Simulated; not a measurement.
```xyz
8
Lattice="5.4469 0.0000 -0.0238 0.0000 2.9084 0.0000 -2.0191 0.0000 5.2951" Properties=species:S:1:pos:R:3 pbc="T T T"
Na   -1.0095    1.4542    2.6476
Na    1.7139    0.0000    2.6357
Ni    0.0000    0.0000    0.0000
Ni    2.7235    1.4542   -0.0119
O    -0.0565    0.0000    4.2382
O     2.6670    1.4542    4.2263
O     0.7609    1.4542    1.0451
O     3.4843    0.0000    1.0332
```

Space group C2/m; Hubbard U of 6 eV on Ni d only; spin-polarised.

The calculation used an electronic-structure code, DFT PBE+U, scalar-relativistic, plane waves, PAW.

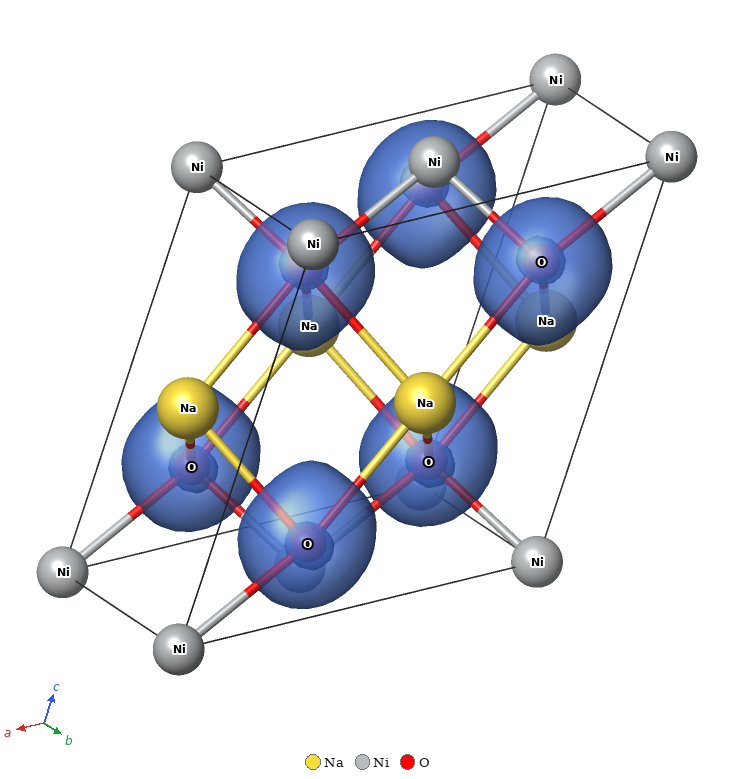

NaNiO2. Isosurface of the electron localisation function at 0.65 (blue), seen at an oblique angle. Core shells and regions of very low density are left out. Sticks mark near contacts.

Question: Describe the localisation domains.

Answer: At this value the surface marks out four regions wrapped around O (the valence shell of each), counted in one cell of 8 atoms. Regions shared between cells count once. Profiles from the grid: Ni–O (1.95 Å): the ELF peaks at about 0.80 in the valence shell of O, 0.6 Å from its nucleus, and is about 0.25 at the midpoint; no shared electron pair shows on this line. Na–O (2.36 Å): the ELF peaks at about 0.80 in the valence shell of O, 0.6 Å from its nucleus, and is about 0.10 at the midpoint (an ionic contact with no shared pair).

Question: How are the moments arranged in this solution?

Answer: Parallel moments, as they must be, since the calculation's own cell holds one magnetic site; site moments Ni: +1.2 μB (×2) in one cell of 8 atoms, with smaller moments on O (up to −0.12 μB).

Time and hardware: the PBE+U cell relaxation behind this (4 atoms in its input) took 1.7 min (wall time) on 4 threads of Arm Neoverse V1, with a peak memory of 1.3 GiB. The command was `dft run input.yaml --threads 4 --pin off --max-ram 8192MiB --backend cpu --events-out ev --progress --plain --runs-dir out`. The host was shared, and the program was a development build.
